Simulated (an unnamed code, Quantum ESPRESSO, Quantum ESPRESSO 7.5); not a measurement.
# Ca(111), 5 layers: vacuum level and surface dipole

Wanted: work functions and the surface dipole of Ca(111), 5 layers at several levels, with their cost.

Program: Quantum ESPRESSO 7.5. Level of theory: plane-wave DFT, PBE, GBRV ultrasoft pseudopotentials (cross-check by the unnamed code with PAW datasets). Results are calculated unless marked as measured.

**Measured values to reproduce.**

For Ca (polycrystalline sample, no single face), “Anisotropic work function of elemental crystals” (2019, arxiv:1902.07811) quotes earlier work: work function, loosely compared (polycrystalline sample, no single face) 2.87 eV.

**1. The structure**

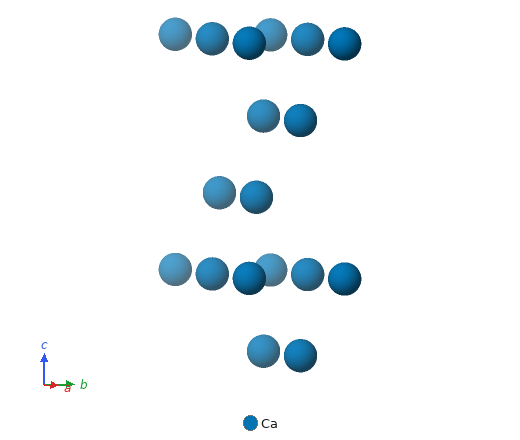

The cell as given, from the side, with the c axis up (calcium blue). 2×1×1 cells are drawn. Some periodic images of atoms are drawn too.

The cell holds 5 atoms: 5 Ca. Its edges and angles: a = 3.946 Å, b = 3.946 Å, c = 28.886 Å, α = 90.0°, β = 90.0°, γ = 60.0°. It derives from Ca. Vacuum lies along c.

As a file:

```cif
data_structure
_symmetry_space_group_name_H-M 'P 1'
_symmetry_Int_Tables_number 1
_cell_length_a 3.9457
_cell_length_b 3.9457
_cell_length_c 28.8865
_cell_angle_alpha 90.000
_cell_angle_beta 90.000
_cell_angle_gamma 60.000
_cell_volume 389.46
loop_
_atom_site_label
_atom_site_type_symbol
_atom_site_fract_x
_atom_site_fract_y
_atom_site_fract_z
_atom_site_occupancy
Ca1 Ca 0.66667 0.66667 0.27695 1
Ca2 Ca 0.00000 0.00000 0.38847 1
Ca3 Ca 0.33333 0.33333 0.50000 1
Ca4 Ca 0.66667 0.66667 0.61153 1
Ca5 Ca 0.00000 0.00000 0.72305 1
```

**2. Relaxing the ions**

The free layers are relaxed; atoms flagged 0 0 0 stay at their bulk places.

Input file relax.in:

```
&control
  prefix = 'relax'
  outdir = './out'
  pseudo_dir = './pseudo'
  nstep = 40
  forc_conv_thr = 0.001
  calculation = 'relax'
/
&system
  ibrav = 0
  nat = 5
  ntyp = 1
  ecutwfc = 40
  ecutrho = 200
  occupations = 'smearing'
  smearing = 'mv'
  degauss = 0.02
/
&electrons
  conv_thr = 1e-07
  mixing_beta = 0.4
  electron_maxstep = 120
  mixing_mode = 'local-TF'
/
&ions
/
ATOMIC_SPECIES
  Ca  40.0780  ca_pbe_v1.uspp.F.UPF
CELL_PARAMETERS angstrom
  3.94565583902094 0.00000000000000 0.00000000000000
  1.97282791951047 3.41703819118253 0.00000000000000
  0.00000000000000 0.00000000000000 28.88645800831245
ATOMIC_POSITIONS crystal
  Ca  0.666666666700 0.666666666700 0.276946380816
  Ca  0.000000000000 0.000000000000 0.388473190408
  Ca  0.333333333300 0.333333333300 0.500000000000 0 0 0
  Ca  0.666666666700 0.666666666700 0.611526809592
  Ca  0.000000000000 0.000000000000 0.723053619184
K_POINTS automatic
  6 6 1 0 0 0
```

The run is started by

```sh
$ OMP_NUM_THREADS=1 mpirun -n 4 pw.x -nk 2 -in relax.in > relax.out
```

The program printed:

```text
Program PWSCF v.7.5 starts
[citation notice left out]

     Parallel version (MPI & OpenMP), running on       4 processor cores
     Number of MPI processes:                 4
     Threads/MPI process:                     1

     MPI processes distributed on     1 nodes
[...]
Current dimensions of program PWSCF are:
     Max number of different atomic species (ntypx) = 10
     Max number of k-points (npk) =  40000
     Max angular momentum in pseudopotentials (lmaxx) =  4
     Message from routine setup:
     using ibrav=0 with symmetry is DISCOURAGED, use correct ibrav instead

     K-points division:     npool     =       2
     R & G space division:  proc/nbgrp/npool/nimage =       2
     Subspace diagonalization in iterative solution of the eigenvalue problem:
     a serial algorithm will be used

     Parallelization info
     --------------------
     sticks:   dense  smooth     PW     G-vecs:    dense   smooth      PW
     Min         384     297     93                62692    44643    7335
     Max         385     298     94                62701    44670    7348
     Sum         769     595    187               125393    89313   14683

     Using Slab Decomposition

     bravais-lattice index     =            0
     lattice parameter (alat)  =       7.4562  a.u.
     unit-cell volume          =    2628.2092 (a.u.)^3
     number of atoms/cell      =            5
     number of atomic types    =            1
     number of electrons       =        50.00
     number of Kohn-Sham states=           30
     kinetic-energy cutoff     =      40.0000  Ry
     charge density cutoff     =     200.0000  Ry
     scf convergence threshold =      1.0E-07
     mixing beta               =       0.4000
     number of iterations used =            8  local-TF  mixing
     energy convergence thresh.=      1.0E-04
     force convergence thresh. =      1.0E-03
     Exchange-correlation= SLA  PW   PBE  PBE
                           (   1   4   3   4   0   0   0)
     nstep                     =           40

     celldm(1)=   7.456209  celldm(2)=   0.000000  celldm(3)=   0.000000
     celldm(4)=   0.000000  celldm(5)=   0.000000  celldm(6)=   0.000000

     crystal axes: (cart. coord. in units of alat)
               a(1) = (   1.000000   0.000000   0.000000 )
               a(2) = (   0.500000   0.866025   0.000000 )
               a(3) = (   0.000000   0.000000   7.321079 )

     reciprocal axes: (cart. coord. in units 2 pi/alat)
               b(1) = (  1.000000 -0.577350  0.000000 )
               b(2) = (  0.000000  1.154701  0.000000 )
               b(3) = (  0.000000  0.000000  0.136592 )

     PseudoPot. # 1 for Ca read from file:
     ./pseudo/ca_pbe_v1.uspp.F.UPF
     Pseudo is Ultrasoft + core correction, Zval = 10.0
     Generated by new atomic code, or converted to UPF format
     Using radial grid of  845 points,  6 beta functions with:
                l(1) =   0
                l(2) =   0
                l(3) =   1
                l(4) =   1
                l(5) =   2
                l(6) =   2
     Q(r) pseudized with  8 coefficients,  rinner =    1.500   1.500   1.500
                                                       1.500   1.500

     atomic species   valence    mass     pseudopotential
     Ca               10.00    40.07800     Ca( 1.00)

     12 Sym. Ops., with inversion, found ( 6 have fractional translation)

   Cartesian axes

     site n.     atom                  positions (alat units)
         1        Ca     tau(   1) = (   1.0000000   0.5773503   2.0275463  )
         2        Ca     tau(   2) = (   0.0000000   0.0000000   2.8440429  )
         3        Ca     tau(   3) = (   0.5000000   0.2886751   3.6605395  )
         4        Ca     tau(   4) = (   1.0000000   0.5773503   4.4770361  )
         5        Ca     tau(   5) = (   0.0000000   0.0000000   5.2935326  )

     number of k points=     7  Marzari-Vanderbilt smearing, width (Ry)=  0.0200
                       cart. coord. in units 2pi/alat
        k(    1) = (   0.0000000   0.0000000   0.0000000), wk =   0.0555556
        k(    2) = (   0.0000000   0.1924501   0.0000000), wk =   0.3333333
        k(    3) = (   0.0000000   0.3849002   0.0000000), wk =   0.3333333
        k(    4) = (   0.0000000  -0.5773503   0.0000000), wk =   0.1666667
        k(    5) = (   0.1666667   0.2886751   0.0000000), wk =   0.3333333
        k(    6) = (   0.1666667  -0.6735753   0.0000000), wk =   0.6666667
        k(    7) = (   0.3333333  -0.5773503   0.0000000), wk =   0.1111111

     Dense  grid:   125393 G-vectors     FFT dimensions: (  36,  36, 250)

     Smooth grid:    89313 G-vectors     FFT dimensions: (  30,  30, 225)

     Estimated max dynamical RAM per process >     154.44 MB

     Estimated total dynamical RAM >     587.16 MB

     Initial potential from superposition of free atoms

     starting charge      49.9727, renormalised to      50.0000

     negative rho (up, down):  1.960E-05 0.000E+00
     Starting wfcs are   50 randomized atomic wfcs

     total cpu time spent up to now is        0.9 secs

     per-process dynamical memory:    51.0 Mb

     Self-consistent Calculation

     iteration #  1     ecut=    40.00 Ry     beta= 0.40
     Davidson diagonalization with overlap
     ethr =  1.00E-02,  avg # of iterations =  3.0

     total cpu time spent up to now is        2.3 secs

     total energy              =    -374.54276251 Ry
     estimated scf accuracy    <       0.64086322 Ry

     iteration #  2     ecut=    40.00 Ry     beta= 0.40
[...]
total energy              =    -374.52717178 Ry
     estimated scf accuracy    <       0.49776118 Ry

     iteration #  3     ecut=    40.00 Ry     beta= 0.40
[...]
total energy              =    -374.56244712 Ry
     estimated scf accuracy    <       0.10623319 Ry

     iteration #  4     ecut=    40.00 Ry     beta= 0.40
[...]
total energy              =    -374.56702146 Ry
     estimated scf accuracy    <       0.01574470 Ry

     iteration #  5     ecut=    40.00 Ry     beta= 0.40
[...]
total energy              =    -374.56494801 Ry
     estimated scf accuracy    <       0.04304410 Ry

     iteration #  6     ecut=    40.00 Ry     beta= 0.40
[...]
total energy              =    -374.56670399 Ry
     estimated scf accuracy    <       0.00383172 Ry

[...]
NEW-OLD atomic charge density approx. for the potential

     negative rho (up, down):  1.378E-05 0.000E+00

     total cpu time spent up to now is       42.8 secs

     per-process dynamical memory:    62.7 Mb

[...]
!    total energy              =    -374.56634015 Ry
[...]
Total force =     0.003961     Total SCF correction =     0.000096
[...]
number of bfgs steps    =   3
[...]
energy             new  =    -374.5663401536 Ry
[...]
new trust radius        =       0.0067262980 bohr
[...]
!    total energy              =    -374.56638119 Ry
[...]
Total force =     0.003613     Total SCF correction =     0.000037
[...]
number of bfgs steps    =   4
[...]
energy             new  =    -374.5663811859 Ry
[...]
new trust radius        =       0.0100894469 bohr
[...]
!    total energy              =    -374.56643538 Ry
[...]
Total force =     0.003107     Total SCF correction =     0.000136
[...]
number of bfgs steps    =   5
[...]
energy             new  =    -374.5664353790 Ry
[...]
new trust radius        =       0.0151341704 bohr
[...]
!    total energy              =    -374.56650110 Ry
[...]
Total force =     0.002522     Total SCF correction =     0.000034
[...]
number of bfgs steps    =   6
[...]
energy             new  =    -374.5665011019 Ry
[...]
new trust radius        =       0.0227012556 bohr
[...]
!    total energy              =    -374.56656668 Ry
[...]
Total force =     0.001886     Total SCF correction =     0.000092
[...]
number of bfgs steps    =   7
[...]
energy             new  =    -374.5665666840 Ry
[...]
new trust radius        =       0.0281209696 bohr
[...]
!    total energy              =    -374.56659726 Ry
[...]
Total force =     0.002075     Total SCF correction =     0.000046
[...]
number of bfgs steps    =   8
[...]
energy             new  =    -374.5665972567 Ry
[...]
new trust radius        =       0.0028257454 bohr
[...]
!    total energy              =    -374.56660167 Ry
[...]
Total force =     0.002094     Total SCF correction =     0.000080
[...]
number of bfgs steps    =   9
[...]
energy             new  =    -374.5666016657 Ry
[...]
WARNING: bfgs curvature condition failed, Theta= 0.832
     new trust radius        =       0.0031083199 bohr
[...]
!    total energy              =    -374.56660739 Ry
[...]
Total force =     0.002105     Total SCF correction =     0.000072
[...]
number of bfgs steps    =  10
[...]
energy             new  =    -374.5666073930 Ry
[...]
new trust radius        =       0.0046624798 bohr
[...]
!    total energy              =    -374.56661805 Ry
[...]
Total force =     0.002086     Total SCF correction =     0.000110
[...]
number of bfgs steps    =  11
[...]
energy             new  =    -374.5666180544 Ry
[...]
new trust radius        =       0.0069937197 bohr
[...]
!    total energy              =    -374.56663710 Ry
[...]
Total force =     0.002019     Total SCF correction =     0.000110
[...]
number of bfgs steps    =  12
[...]
energy             new  =    -374.5666370954 Ry
[...]
new trust radius        =       0.0104905796 bohr
[...]
!    total energy              =    -374.56666559 Ry
[...]
Total force =     0.001937     Total SCF correction =     0.000064
[...]
number of bfgs steps    =  13
[...]
energy             new  =    -374.5666655869 Ry
[...]
new trust radius        =       0.0157358694 bohr
[...]
Self-consistent Calculation

     iteration #  1     ecut=    40.00 Ry     beta= 0.40
     Davidson diagonalization with overlap
     ethr =  1.00E-06,  avg # of iterations =  6.0

     negative rho (up, down):  1.226E-05 0.000E+00

     total cpu time spent up to now is      192.5 secs

     total energy              =    -374.56670240 Ry
     estimated scf accuracy    <       0.00015069 Ry

[...]
iteration #  9     ecut=    40.00 Ry     beta= 0.40
[...]
negative rho (up, down):  1.400E-05 0.000E+00

[...]
End of self-consistent calculation

          k = 0.0000 0.0000 0.0000 ( 11251 PWs)   bands (ev):

   -40.9932 -40.9932 -40.6390 -40.5984 -40.5980 -22.0291 -22.0290 -21.8920
   -21.8920 -21.8920 -21.8920 -21.6533 -21.5883 -21.5699 -21.5699 -21.5600
   -21.5292 -21.5292 -21.5283 -21.5283  -2.4189  -2.1030  -1.5147  -0.7511
     0.0247   1.3864   1.8059   2.2225   2.7060   3.2382

          k = 0.0000 0.1925 0.0000 ( 11287 PWs)   bands (ev):

   -40.9913 -40.9913 -40.6369 -40.5964 -40.5961 -22.0256 -22.0256 -21.9155
   -21.9155 -21.8976 -21.8976 -21.6467 -21.6017 -21.5774 -21.5759 -21.5641
   -21.5520 -21.5487 -21.5349 -21.5336  -2.0152  -1.7069  -1.1299  -0.3782
     0.3950   1.4739   1.9567   2.3336   2.7067   3.0557

          k = 0.0000 0.3849 0.0000 ( 11255 PWs)   bands (ev):

   -40.9874 -40.9874 -40.6328 -40.5925 -40.5924 -22.0187 -22.0187 -21.9622
   -21.9622 -21.9089 -21.9089 -21.6464 -21.6370 -21.5993 -21.5916 -21.5879
   -21.5748 -21.5638 -21.5462 -21.5443  -0.9015  -0.6281  -0.1081   0.5651
     1.2605   1.6830   2.0363   2.1983   2.2103   2.3435

          k = 0.0000-0.5774 0.0000 ( 11140 PWs)   bands (ev):

   -40.9855 -40.9855 -40.6308 -40.5906 -40.5905 -22.0153 -22.0153 -21.9852
   -21.9852 -21.9145 -21.9145 -21.6693 -21.6421 -21.6223 -21.5964 -21.5939
   -21.5769 -21.5664 -21.5519 -21.5496   0.4915   0.5681   0.7339   0.8634
     0.9739   1.3879   1.6455   1.9083   2.0334   2.1625

          k = 0.1667 0.2887 0.0000 ( 11247 PWs)   bands (ev):

   -40.9884 -40.9884 -40.6339 -40.5935 -40.5933 -22.0204 -22.0204 -21.9461
   -21.9461 -21.9106 -21.9105 -21.6378 -21.6301 -21.5938 -21.5834 -21.5769
   -21.5746 -21.5624 -21.5473 -21.5461  -1.2525  -0.9637  -0.4172   0.2958
     1.0370   1.6559   2.1739   2.3281   2.4608   2.5306

          k = 0.1667-0.6736 0.0000 ( 11184 PWs)   bands (ev):

   -40.9855 -40.9855 -40.6308 -40.5906 -40.5905 -22.0153 -22.0153 -21.9734
   -21.9734 -21.9266 -21.9266 -21.6571 -21.6352 -21.6127 -21.6072 -21.5920
   -21.5732 -21.5697 -21.5622 -21.5600   0.0762   0.3018   0.7400   1.2598
     1.4997   1.6108   1.8106   1.9986   2.1076   2.1965

[...]
the Fermi energy is     1.4899 ev

!    total energy              =    -374.56670521 Ry
     estimated scf accuracy    <          5.5E-10 Ry
     smearing contrib. (-TS)   =      -0.00563935 Ry
     internal energy E=F+TS    =    -374.56106586 Ry

     The total energy is F=E-TS. E is the sum of the following terms:
     one-electron contribution =   -1430.80261693 Ry
     hartree contribution      =     710.26310000 Ry
     xc contribution           =     -58.79863809 Ry
     ewald contribution        =     404.77708916 Ry

     convergence has been achieved in   9 iterations

     n
```

Wall time 3.7 min (4 MPI ranks of Arm Neoverse V2, shared host); peak memory 0.72 GiB; 15 min of CPU time.

Relaxation path:

```tsv
step	energy less that of the first step (eV)	largest force (eV/Å)
1	0.0000	0.0699
2	-0.0003	0.0704
3	-0.0006	0.0664
4	-0.0010	0.0640
5	-0.0015	0.0598
6	-0.0023	0.0535
7	-0.0031	0.0454
8	-0.0040	0.0320
9	-0.0045	0.0344
10	-0.0045	0.0352
11	-0.0046	0.0357
12	-0.0047	0.0359
13	-0.0050	0.0349
14	-0.0054	0.0336
15	-0.0059	0.0306
16	-0.0066	0.0250
```

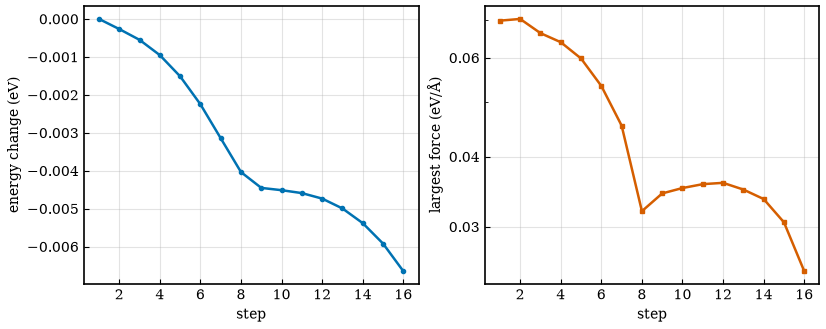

Energy and largest force along the relaxation.

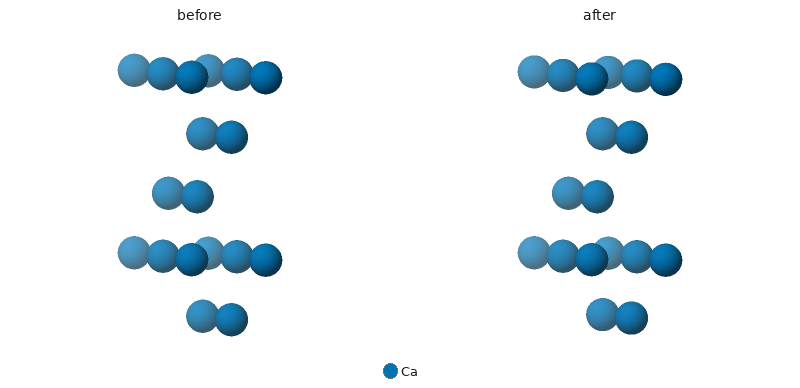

Before and after, at one scale.

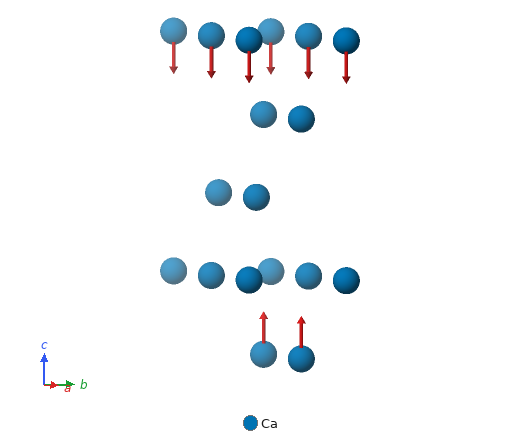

Displacements in the relaxation, exaggerated; the longest in the cell stands for 0.08 Å. 2×1×1 cells are drawn. Some periodic images of atoms are drawn too.

The atoms that moved most (Å):

```tsv
atom	dx	dy	dz	length
Ca1	0.000	0.000	0.085	0.085
Ca5	0.000	0.000	-0.085	0.085
```

The relaxation lowers the energy by 1 meV an atom. On the free atoms the largest force ends at 0.025 eV/Å.

Read from the output:

| Quantity | Value |
| --- | --- |
| free energy | -5096.2404 eV |
| Fermi energy | 1.490 eV |

(Continued in part 2 of 6.)

[Logs are printed without paths, hosts, clocks, repeated set-up lines and the standing remarks that a program may print on its own settings, such as how far it seeks lower states.]

[Hosts, paths, dates, database ids (printed as entryN), source tags and the programs' standing remarks are cut or masked in the printed files.]

[Maps of the electrostatic potential energy from the unnamed code leave out the sawtooth potential of an applied field or a dipole correction, so their vacuum need not be flat; planar profiles and work functions include it.]
